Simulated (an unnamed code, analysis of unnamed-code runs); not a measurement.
# Li2ZnCl4 (Fd-3m): Zn_Li, q = +1, part 2 of 2

Aim: the structure, spin and electronic states of Zn_Li in Li2ZnCl4 (Fd-3m) with charge +1. The model is a cell of 56 host atoms with 1 Li taken out and 1 Zn put in.

unnamed code; plane-wave PAW DFT, PBEsol; relaxation and single points of a defect supercell at fixed charge in a uniform background.

So far: The starting structure; Relaxation, PBEsol.

## Step 3: Single point on the relaxed structure

Level of this step: plane-wave PAW DFT, PBEsol; single point of a charged defect supercell on the structure relaxed with PBEsol; PAW set soft_1 (unnamed code).

This run also reports how far each state near the gap is spread.

qp1.point/input.yaml

```yaml
crystal:
  checkpoint: "../qp1.relax_smeared.run"
  host: checkpoint
total_charge: 1
basis:
  ecutwfc: 420
  xc_grid: 2
hamiltonian:
  xc: pbesol
  pseudopotentials: { kind: paw, paw: { folder: soft_1 }, xc_functional: pbe }
kpoints:
  mp_grid: { grid: [1, 1, 1] }
scf:
  occupations: { method: fermi_dirac, width: 0.01 }
  max_iter: 100
output:
  forces: true
  eigenvalues: true
  charged_corrections:
    epsilon: 3.24
    static_epsilon: 8.04
    defect_position: [0.625, 0.625, 0.625]
  eigenstates: { localisation: true }
  populations: true
  band_densities: [{ bands: [v1, v1] }, { bands: [c1, c1] }]
  write_density: true
  write_potential: true
  volumetric_format: npy
checkpoint:
  read: "../qp1.relax_smeared.run"
  write: "../qp1.point.run"
  compress: false
  write_wavefunctions: false
  write_every: 100000
```

Command:

```console
$ dft run input.yaml --threads 4 --pin off --max-ram 7536MiB --backend cpu --events-out ev --progress --plain --runs-dir out
```

Numbers of over 12 decimals in the logs are rounded to 6 here.

Output:

```text
[...]
crystal.checkpoint: the structure is that of <dir>, a `relax` run, at its step 4: its result, under pbesol at a charge of 1 e; 56 atoms read, 0 with a starting moment; crystal.structure_sha256 for this input is
[...]
Crystal: 56 atoms, lattice volume = 1071.315 Å³
Basis set: ecut = 420 eV, 20863 PW (Γ), exchange–correlation on 144×144×144 points (8 copies of the dense FFT grid, shifted against one another)
Bands: 244, of which v1, the nominal top of the filled ones, is band 188 counted from 1 (187 counted from 0)
Symmetry: 1 space group operations
[...]
k-points: 1
[...]
Stability of the state it starts from, as read at its close in the unpolarized treatment: not read negative (Ritz values of 1 − χ₀K, real part plus size of imaginary part, from 1.1 to 1.3, by its mixing steps under no symmetry)
[...]
SCF iter   1: F=—  HF=-66606.849339 eV  |F-HF|=—  |Δ(HF+E_count)|=         —  Δρ=2.30e-6  dr2=3.61e-8  ethr=3.04e-11  ⟨swp⟩=4.0  Hψ=597  notcnv=0
[...]
SCF iter   2: F=-66606.849339 eV  HF=-66606.849339 eV  |F-HF|=4.73e-9  |Δ(HF+E_count)|=   1.02e-8  Δρ=9.80e-7  dr2=8.54e-9  ethr=9.61e-12  ⟨swp⟩=8.0  Hψ=1428  notcnv=0
SCF 1 converged in 2 iterations: F = -66606.849339 eV  dr2 = 8.54e-9
[...]
SCF converged after 2 iterations
Free energy (F): -66606.849339 eV
[...]
Internal energy: -66606.849339 eV  (E = F + TS)
E sigma→0 (E₀):  -66606.849339 eV
Fermi energy:    4.242873 eV
[...]
--- Forces (eV/Å), atoms counted from 1 ---
  atom   1  Li    -0.00181261    -0.00023399     0.00125459
  atom   2  Li    -0.00241326     0.00124456     0.00052713
  [... 1 atom left out ...]
  atom   4  Li     0.00105283     0.00145870    -0.00062406
  [... 1 atom left out ...]
  atom   6  Li    -0.00172424     0.00015790    -0.00177252
  [... 5 atoms left out ...]
  atom  12  Zn     0.00030304     0.00193356    -0.00311745
  [... 3 atoms left out ...]
  atom  16  Li     0.00135411     0.00182788     0.00233559
  [... 9 atoms left out ...]
  atom  26  Cl    -0.00052346     0.00034806     0.00030472
  [... 13 atoms left out ...]
  atom  40  Cl     0.00183593    -0.00050596    -0.00042920
  [... 3 atoms left out ...]
  atom  44  Cl     0.00001065     0.00123068     0.00140113
  [... 3 atoms left out ...]
  atom  48  Cl    -0.00137921    -0.00046367     0.00341913
  [... 2 atoms left out ...]
  atom  51  Cl     0.00105006    -0.00127393     0.00020592
  [... 4 atoms left out ...]
  atom  56  Cl    -0.00120710    -0.00080578     0.00117884
  max |Σ_I F_I| component: 1.79e-5 eV/Å
--- Charged-cell corrections in eV (Makov–Payne, q = +1.000 e, ε = 3.240 of the electrons, 8.040 with the ions) ---
[...]
E_corr1          = +0.616182  (monopole, q²α_M/2εL)
  F Makov-Payne    = n/a  (the rows are of the electrons' constant alone; dft place-levels tells what screens the charge)
[...]
--- Band table (eV) ---
[...]
--- Löwdin populations: 56 sites ---
  site symbol       q [e]
     0     Li      2.3496
     1     Li      2.3466
  [... 1 atom left out ...]
     3     Li      2.3496
  [... 1 atom left out ...]
     5     Li      2.3496
  [... 5 atoms left out ...]
    11     Zn     10.6320
  [... 3 atoms left out ...]
    15     Li      2.3496
  [... 9 atoms left out ...]
    25     Cl      7.5780
  [... 13 atoms left out ...]
    39     Cl      7.5780
  [... 3 atoms left out ...]
    43     Cl      7.5781
  [... 3 atoms left out ...]
    47     Cl      7.5779
  [... 2 atoms left out ...]
    50     Cl      7.5779
  [... 4 atoms left out ...]
    55     Cl      7.5781
  spilling = 0.006580 (of n_electrons = 376.000000)
--- Band densities, each state counted as filled ---
  window                                       electrons  max residual (eV)  cut levels
  bands: [v1, v1]                               2.000000             2.5e-9           0
  bands: [c1, c1]                               2.000000             5.6e-5           0
```

Elapsed: 5.9 s, on 4 threads of Arm Neoverse V1, shared host; peak memory 1.1 GiB; 21 s of CPU time.

From eigenstates.tsv, first k-point; energies on the run's zero. The participation number counts the atoms that a state is spread over, of 56; bands count from 0.

```csv
spin,band,energy (eV),occupation,participation,largest share on,share
both,182,2.125,2.00,20.4,Cl38,0.06
both,183,2.151,2.00,13.3,Cl45,0.13
both,184,2.151,2.00,13.3,Cl25,0.15
both,185,2.287,2.00,35.5,Cl29,0.04
both,186,2.287,2.00,35.5,Cl31,0.04
both,187,2.294,2.00,33.5,Cl25,0.04
both,188,6.185,0.00,24.2,Zn12,0.14
both,189,6.548,0.00,33.4,Zn20,0.06
both,190,7.183,0.00,12.1,Zn12,0.25
both,191,8.161,0.00,16.3,Zn20,0.15
both,192,8.161,0.00,16.3,Zn22,0.12
```

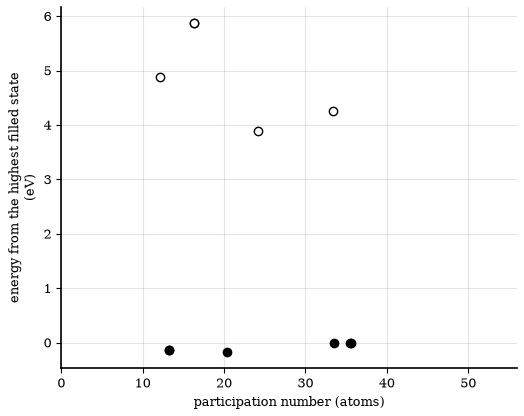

States next to the filling edge at the first k-point: energy against spread. Filled marks are occupied, open marks empty.

Under PBEsol at the zone centre alone, the highest filled state is spread over 34 of 56 atoms, and the lowest empty one, 3.89 eV above it, is spread over 24 of 56 atoms.

Valence electrons by atom (Löwdin), nearest atoms first, with the excess over far atoms of the same element, which can also hold differences between inequivalent host sites (the log counts sites from 0):

```csv
atom,distance from the centre (Å),electrons,excess
Zn12,0.00,10.632,0.029
Cl44,2.46,7.578,-0.014
Cl26,2.46,7.578,-0.014
Cl48,2.46,7.578,-0.014
Cl40,2.46,7.578,-0.014
Cl56,2.46,7.578,-0.014
Cl51,2.46,7.578,-0.014
Li16,3.70,2.350,0.003
```

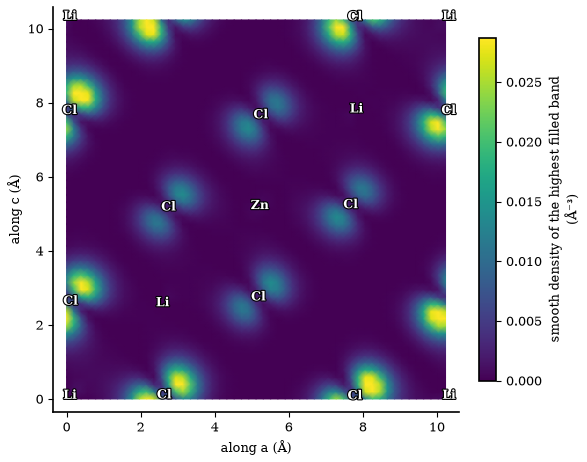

Smooth density of the highest filled band in the ac plane at fractional y = 0.625, through the centre, with atoms of Li and Zn and Cl within 0.45 Å of it.

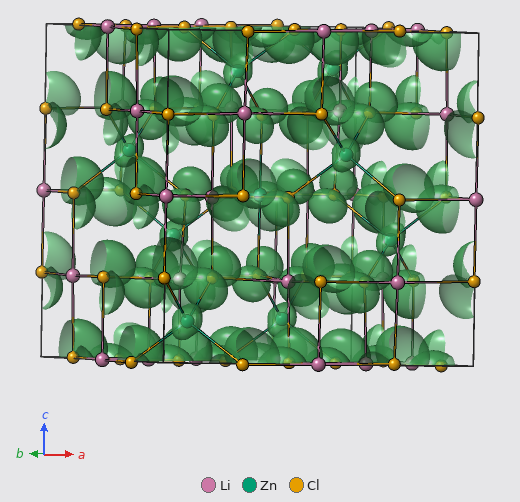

Surface of smooth density of the highest filled band = 0.0055 Å⁻³, which holds about 70 % of the integral of its size.

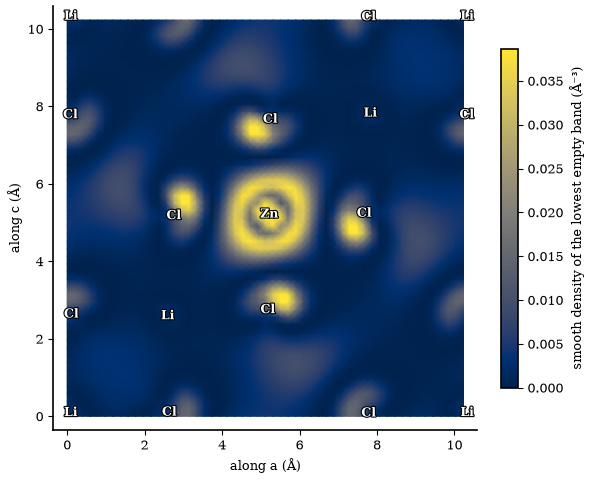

Smooth density of the lowest empty band in the ac plane at fractional y = 0.625, through the centre, with atoms of Li and Zn and Cl within 0.45 Å of it.

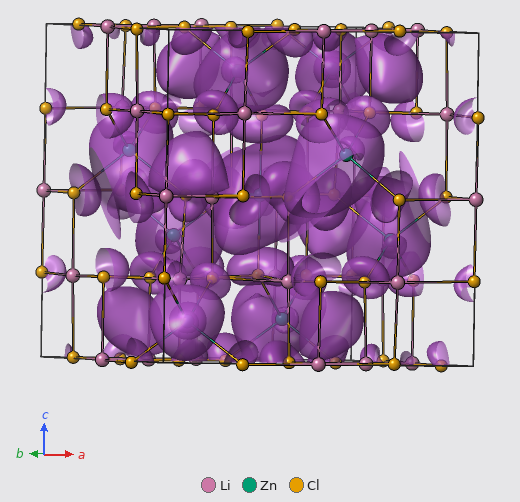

Surface of smooth density of the lowest empty band = 0.0031 Å⁻³, which holds about 70 % of the integral of its size.

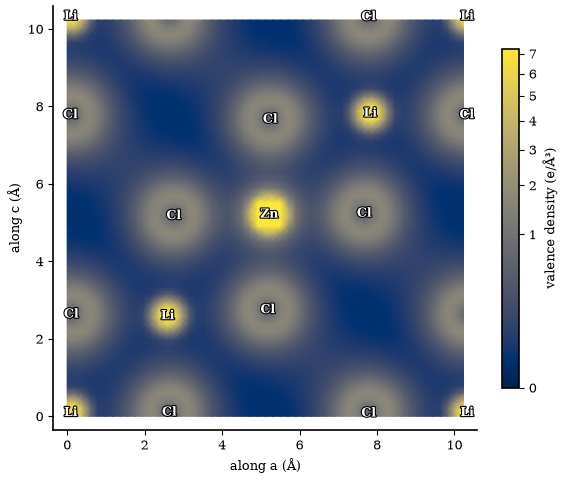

Valence density in the ac plane at fractional y = 0.625, through the centre, with atoms of Li and Zn and Cl within 0.45 Å of it. It is the smooth field of the valence electrons, not physical close to the nuclei. The colour scale is stretched toward low values.

From the caveats of place-levels on the PBEsol run of this state at the zone centre alone, each cut to its opening words:

- charge +1: it parts from the run at its places by a charge that spreads by about 2.9 Å along one vector (1.8 Å or more is wide), by its potential at epsilon 3.24, taken [...]
- charge +1: its only k-point is the zone centre, where a defect's energies can be off by tenths of an eV or more

## Step 4: Summary of results

```yaml
charge: +1
total_moment: none, the run has no spin polarisation
energy_gained_in_the_first_finished_relaxation_of_this_state_as_set_up: 0.44 eV, from the randomly displaced start
largest_displacement_from_the_ideal_sites: 0.10 Å
neighbours_of_zn12: Cl 2.46, Cl 2.46, Cl 2.46, Cl 2.46, Cl 2.46, Cl 2.46 Å
move_of_zn12_off_its_site: 0.00 Å
highest_filled_state_at_the_first_k_point: spread over 34 of 56 atoms
lowest_empty_state_at_the_first_k_point: 3.89 eV above it, spread over 24 of 56 atoms
```

**Reading.** At charge +1 the cell relaxes by 0.44 eV from its start (a figure that depends in part on that start) in its first finished relaxation; after the last one (PBEsol) atoms stand up to 0.10 Å from the ideal sites; at the first k-point the highest filled state is spread over 34 of 56 atoms and the lowest empty one lies 3.89 eV above it. place-levels (PBEsol) holds charge +1 at 0 μB, and puts (+1/0) at 3.57 eV above the valence top, with a gap of 4.19 eV. The energy fell by 0.444 eV from the randomly displaced start; against the sites as typed, Li1 ends farthest off, by 0.10 Å, once the mean shift is taken out. Against a neutral run at the same places, place-levels reads the difference in charge as wide (2.87 Å where it is widest against the cell, wide from 1.77 Å); the carrier so read can be that of either run. Limits: sampling at the zone centre alone can move energies of charged and open-shell states by tenths of an eV or more in cells of this size; PBEsol makes the gap too small and tends to spread out bound carriers.

[Logs are printed without paths, hosts, clocks, repeated set-up lines and the standing remarks that a program may print on its own settings, such as how far it seeks lower states.]

[Hosts, paths, dates, database ids (printed as entryN), source tags and the programs' standing remarks are cut or masked in the printed files.]

[A defect's name tells the site on which it was built; relaxed atoms can leave that site.]

[For some hosts the program warned that the k-mesh of the response run may be too coarse for force constants and the static dielectric constant; such warnings are not shown here.]
